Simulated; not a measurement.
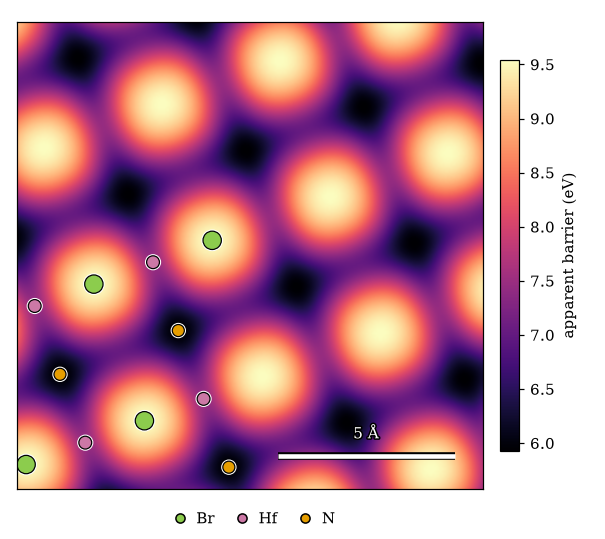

Map of the apparent barrier height, 0.952 eV Å² × (d ln I/dz)², 3.8 Å above monolayer HfBrN at −2.25 V; lighter colours are higher.

The STM signal is simulated in the Tersoff–Hamann approximation. Zero bias is put in the middle of the gap by convention. Bias windows are sharp sums over the levels of the k mesh.

The calculation used DFT PBE+D3(BJ), scalar-relativistic, plane waves, PAW. Cutoff 420 eV, 20 × 17 k-points, Gaussian smearing 0.05 eV, dipole correction. No spin polarisation. Spin–orbit coupling is left out; with Hf it can shift levels and gaps. The run couldn't confirm all of its levels under its output density. The run warns that the functional's potential is rough in the thin density of the vacuum, where the tip is; weak contrasts and barriers may feel it.

### Where is the apparent barrier highest and lowest, and over what range?

It is highest, 9.5 eV, over the top Br atoms, and lowest, 5.9 eV, over the sites above the N atoms 2.6 Å below the top plane. The vacuum level lies 5.02 eV above zero bias, 6.09 eV above the highest filled states. The high values lie on or round the bright spots: there the density falls fastest, as the corrugation dies out with height.

Run times: 3 timed runs behind this (inputs of 6 atoms) needed 37 s to 4.2 min of wall time each, on one thread of Arm Neoverse V2. Among them: PBE+D3(BJ) relaxation, 37 s. Launch command: `dft run input.yaml --threads 1 --pin off --max-ram 2211MiB --backend cpu --events-out ev --progress --plain --runs-dir out`. The hosts were shared, so the times are rough. The program was a development build.
